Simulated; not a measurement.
**Single-point calculation of ScF$_{3}$**

- system: ScF$_{3}$ (P1, 4 atoms in the cell)
- method: DFT r2SCAN, scalar-relativistic, plane waves, PAW, no spin polarisation

The structure derives from an entry of the Crystallography Open Database. It belongs to a series of runs on one base structure; here: atom 2 (F) moved by (+0.600, -0.300) A along x and y. Figures and captions count atoms from 1; the log counts them from 0 in places.

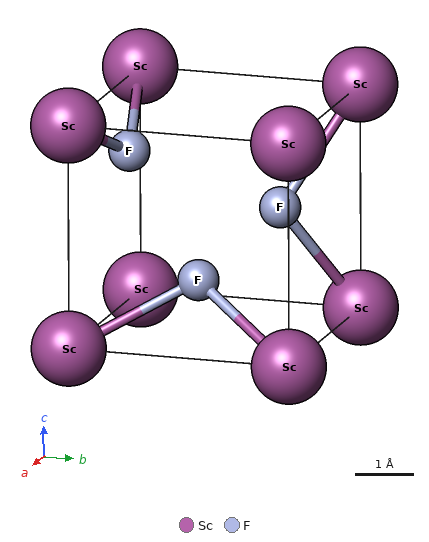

The structure (ball-and-stick view of the cell of the calculation, seen slightly off an axis). An atom can appear more than once, as a periodic image.

## Input file
```yaml
crystal:
  lattice:
    - [2.8334174253, 1.6358743132, 2.3392618725]
    - [-2.8334174253, 1.6358743132, 2.3392618725]
    - [0.0, -3.2717486264, 2.3392618725]
  atoms:
    - { symbol: Sc, position: [0.0, 0.0, 0.0] }
    - { symbol: F, position: [0.5753145152, 0.1385560942, 0.7861293907] }
    - { symbol: F, position: [0.725, 0.5, 0.275] }
    - { symbol: F, position: [0.275, 0.725, 0.5] }
basis:
  ecutwfc: 500
kpoints:
  mp_grid: { grid: [6, 6, 6] }
hamiltonian:
  xc: r2scan
scf:
  occupations: { method: gaussian, width: 0.05 }
output:
  forces: true
  stress: true
  eigenvalues: true
  write_density: true
  write_potential: true
  elf: true
  volumetric_format: npy
```

Machine: 1 thread of Arm Neoverse V1, 24 GiB of memory available, shared host.

Command:
```bash
dft run input.yaml --threads 1 --pin off --max-ram 2560MiB --backend cpu --events-out ev --progress --plain --runs-dir out
```

## Log
```
Engine: dft, aarch64-unknown-linux-gnu
Pseudopotentials: kind: paw
Pseudopotential: Sc, paw, valence charge 11, recommended cutoff 500 eV (meta_gga), Sc.paw
Pseudopotential: F, paw, valence charge 7, recommended cutoff 500 eV (meta_gga), F.paw
Functional definition: r2SCAN
  parameter k0 = 0.174
  parameter k1 = 0.065
  parameter a1 = 4.9479
  exchange = r2scan_x(k0 = k0, k1 = k1, a1 = a1)
  correlation = r2scan_c
Crystal: 4 atoms, lattice volume = 65.056 Å³
Basis set: ecut = 500 eV, 1671 PW (Γ), exchange–correlation on 120×120×120 points (64 copies of the dense FFT grid, shifted against one another)
Bands: 20, of which v1, the nominal top of the filled ones, is band 16 counted from 1 (15 counted from 0)
Symmetry: 1 space group operations
Space group: P1 (ITA 1), of the structure as read, at distance tolerance 4.0e-5 Å
k-points: 112 of 216 (time reversal used)
Non-local potential: Sc, projectors of the file, l = 0: 3, l = 1: 2, l = 2: 3, l = 3: 1
Non-local potential: F, projectors of the file, l = 0: 2, l = 1: 2, l = 2: 1
PAW form: soft (Blöchl's): semilocal exchange-correlation on the pseudo side does not see the compensation charge
PAW frozen core: Sc, regenerated for the run's functional (the file was generated under x = pbe(κ = 0.804, μ = 0.2195149727645171), c = pbe(β = 0.06672455060314922))
PAW frozen core: F, regenerated for the run's functional (the file was generated under x = pbe(κ = 0.804, μ = 0.2195149727645171), c = pbe(β = 0.06672455060314922))
PAW one-centre angular grid: Sc, 590 points (default); XC on 160 Gauss nodes
PAW one-centre angular grid: F, 302 points (default); XC on 160 Gauss nodes
Initial density: superposition of atomic densities (neutral atoms: chi_scale 0, normalization atom), corrected by the library's trained network
Initial wavefunctions: pseudopotential atomic-orbital guess
Functional: x = r2scan, c = r2scan; τ floored in thin density (d = 2e-4 eV/Å³)
SCF iter   1: F=—  HF=-4572.864966 eV  |F-HF|=—  |Δ(HF+E_count)|=         —  Δρ=2.08e-2  dr2=3.65e-1  dr2_τ=1.07e-1  ethr=1.77e-3  ⟨swp⟩=5.1  Hψ=8511  notcnv=0
preconditioner: auto → Resta (q_TF=auto, 2.424 Å⁻¹)  ε∞=5.4  [insulator: Δε(μ)=3.313 eV  Ē_g=10.775 eV  σ=0.050 eV  W_gap=1.00  n_scr=18 (ndim 8)  ℏωp=22.6 eV  f_vac=0.154  D(μ)=0.00/eV (n_scr^D=0)  ε∞_Penn≈5.4]
SCF iter   2: F=—  HF=-4572.853836 eV  |F-HF|=—  |Δ(HF+E_count)|=   1.11e-2  Δρ=1.04e-2  dr2=2.58e-2  dr2_τ=1.09e-2  ethr=1.14e-3  ⟨swp⟩=3.0  Hψ=4928  notcnv=0
SCF iter   3: F=—  HF=-4572.851054 eV  |F-HF|=—  |Δ(HF+E_count)|=   2.78e-3  Δρ=3.08e-3  dr2=6.14e-3  dr2_τ=4.40e-4  ethr=8.05e-5  ⟨swp⟩=2.0  Hψ=3920  notcnv=0
SCF iter   4: F=—  HF=-4572.850108 eV  |F-HF|=—  |Δ(HF+E_count)|=   9.46e-4  Δρ=1.26e-3  dr2=5.28e-4  dr2_τ=8.29e-5  ethr=1.92e-5  ⟨swp⟩=2.2  Hψ=3686  notcnv=0
SCF iter   5: F=—  HF=-4572.850143 eV  |F-HF|=—  |Δ(HF+E_count)|=   3.53e-5  Δρ=5.07e-4  dr2=1.20e-4  dr2_τ=1.45e-5  ethr=1.65e-6  ⟨swp⟩=2.0  Hψ=3415  notcnv=0
SCF iter   6: F=—  HF=-4572.850141 eV  |F-HF|=—  |Δ(HF+E_count)|=   2.75e-6  Δρ=1.45e-4  dr2=1.82e-5  dr2_τ=1.04e-6  ethr=3.76e-7  ⟨swp⟩=2.0  Hψ=3531  notcnv=0
SCF iter   7: F=—  HF=-4572.850144 eV  |F-HF|=—  |Δ(HF+E_count)|=   2.96e-6  Δρ=9.80e-5  dr2=6.27e-6  dr2_τ=3.68e-7  ethr=5.69e-8  ⟨swp⟩=2.0  Hψ=3920  notcnv=0
SCF iter   8: F=—  HF=-4572.850143 eV  |F-HF|=—  |Δ(HF+E_count)|=   5.44e-7  Δρ=4.59e-5  dr2=1.88e-6  dr2_τ=5.50e-8  ethr=1.96e-8  ⟨swp⟩=2.0  Hψ=2849  notcnv=0
SCF iter   9: F=-4572.850143 eV  HF=-4572.850143 eV  |F-HF|=7.63e-9  |Δ(HF+E_count)|=   2.80e-7  Δρ=5.06e-6  dr2=2.68e-8  dr2_τ=1.96e-9  ethr=3.13e-10  ⟨swp⟩=5.7  Hψ=13409  notcnv=0
SCF 1 converged in 9 iterations: F = -4572.850143 eV  dr2 = 2.68e-8
  greatest PAW one-centre occupation: 0.998 electrons in one spin orbital (limit 2), on the Sc atom at site 0 (counted from 0), in its partial waves of l = 0
SCF converged after 9 iterations
Free energy (F): -4572.850143 eV
Harris-Foulkes:  -4572.850143 eV  (|F-HF|=7.63e-9)
Internal energy: -4572.850143 eV  (E = F + TS)
E sigma→0 (E₀):  -4572.850143 eV
Fermi energy:    3.212147 eV
--- Per-component energies (eV) ---
  E_band       = -391.801590
  E_kinetic    = 871.553042
  E_local      = -2783.673439  (includes V_loc(G=0)·N_el)
  E_nonlocal   = 292.884462
  E_hartree    = 1001.264760
  E_xc         = -335.834666
  E_vxc        = -488.324956  (∫ρ·V_xc dr)
  E_paw        = -1568.164971  (= ΣΔE_a)
  E_vpaw       = -322.628161  (= ΣTr[D̂ρ^β])
  E_aug_tail   = 0.003020  (compensation charges beyond the density's cutoff)
  E_vtau       = 35.852491  (kinetic-family band-sum trace: ∫τ·v_τ [+ j·A + Jᵃ·Aᵃ] dr)
  E_ewald      = -2050.549684
  E_core_change = -0.332666  (= ΣΔE_core)
  E_smearing   = -0.000000  (= −TS)
  E_closure    = 0.000000  (closes the sum)
  Σ components = -4572.850143   (vs F -4572.850143, Δ=0.00e0)
--- Forces (eV/Å), atoms counted from 1 ---
  atom   1  Sc    -0.02636081    -0.92507902    -0.76248398
  atom   2  F      1.40990545    -1.24273809     1.00228672
  atom   3  F      2.07125485     2.92967170     0.03227774
  atom   4  F     -3.45474679    -0.76177895    -0.27209827
  max |Σ_I F_I| component: 7.56e-5 eV/Å
--- Stress (GPa, compression-positive) ---
      -24.988209       0.781518      -1.086890
        0.781519     -24.297345       1.344169
       -1.086890       1.344168      -4.924868
  P = ⅓ Tr σ = -18.0701 GPa (-180.701 kbar)
--- Band table (eV; the first three rows and the last of 112) ---
  k-point 0: bands = ["-50.5338", "-28.0672", "-28.0311", "-27.9722", "-20.9718", "-19.4307", "-18.7386", "-2.1967", "-1.6138", "-1.2951", "-0.6920", "-0.1547", "0.3869", "0.7356", "1.1699", "1.8173", "4.6718", "4.9291", "5.2830", "5.3263"]
  k-point 1: bands = ["-50.5336", "-28.0673", "-28.0356", "-27.9720", "-20.9565", "-19.4402", "-18.7406", "-2.1910", "-1.6531", "-1.2897", "-0.6368", "-0.2113", "0.4072", "0.7032", "1.1098", "1.7848", "4.6503", "4.9178", "5.2963", "5.3998"]
  k-point 2: bands = ["-50.5331", "-28.0682", "-28.0443", "-27.9711", "-20.9254", "-19.4598", "-18.7447", "-2.1782", "-1.7102", "-1.2962", "-0.5115", "-0.3564", "0.3732", "0.7308", "1.0219", "1.7136", "4.6138", "4.9123", "5.3196", "5.4687"]
  k-point 111: bands = ["-50.5306", "-28.1088", "-28.0405", "-28.0066", "-20.8125", "-19.2379", "-18.9724", "-2.3443", "-1.8574", "-1.6357", "-0.7134", "0.0931", "0.3579", "0.7968", "1.4399", "1.5880", "4.8262", "4.9630", "5.0371", "5.2137"]
```

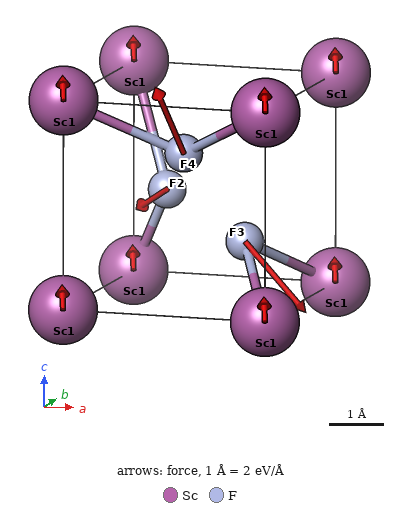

Forces on the atoms as red arrows (ball-and-stick view of the cell of the calculation, set on other vectors, seen slightly off an axis; atoms are numbered from 1 in the order of the input). The largest act on F3 (3.59 eV/Å); F4 (3.55 eV/Å); F2 (2.13 eV/Å); Sc1 (1.20 eV/Å). The geometry is not a stationary point of this energy.

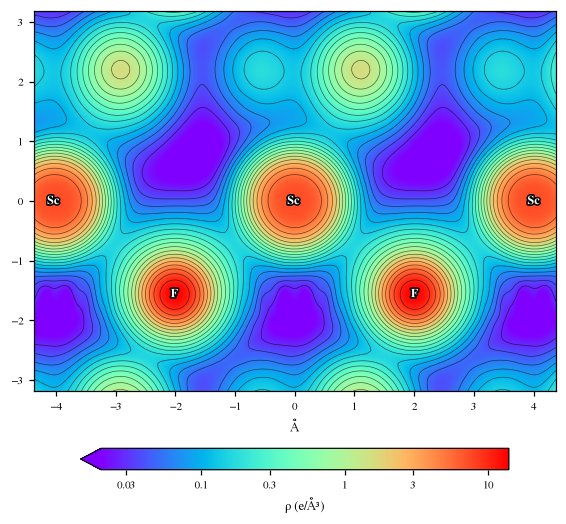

Valence pseudo-density on the (101) plane of the conventional cell. Away from the nuclei the density in this plane falls to 0.01 e/Å³ at its lowest. Core electrons are frozen (PAW), so the fields are smoothed inside the atomic spheres.

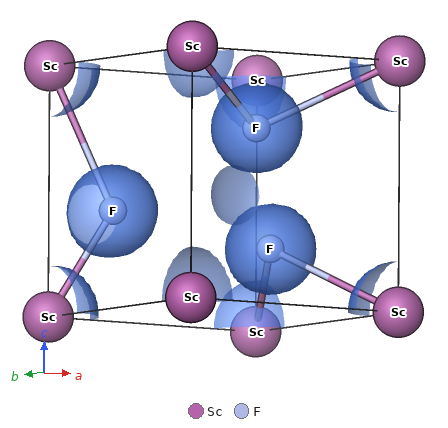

Isosurface of the valence pseudo-density at 1 e/Å³ (blue), seen at an oblique angle. Sticks mark near contacts. The outline is the cell set on symmetry axes. At this value the density breaks into separate islands; it holds about 75 % of the electrons treated as valence (semicore included). It is pinched off along the Sc–F (1.99 Å) contacts. On the grid the lowest density along these lines, outside the cores, is 0.61 e/Å³ (Sc–F, 1.99 Å).

## Summary

| quantity | value |
| --- | --- |
| outcome | converged |
| space group (tolerance 0.01 Å) | P1 (1) |
| electrons treated | 32 |
| free energy | −4572.8501 eV |
| Fermi energy | 3.212 eV |
| gap on the k-point mesh | 2.61 eV |
| pressure | −18.07 GPa |
| largest force (length of the vector) | 3.588 eV/Å |
| wall time | 46 s |
| peak memory | 0.52 GiB |
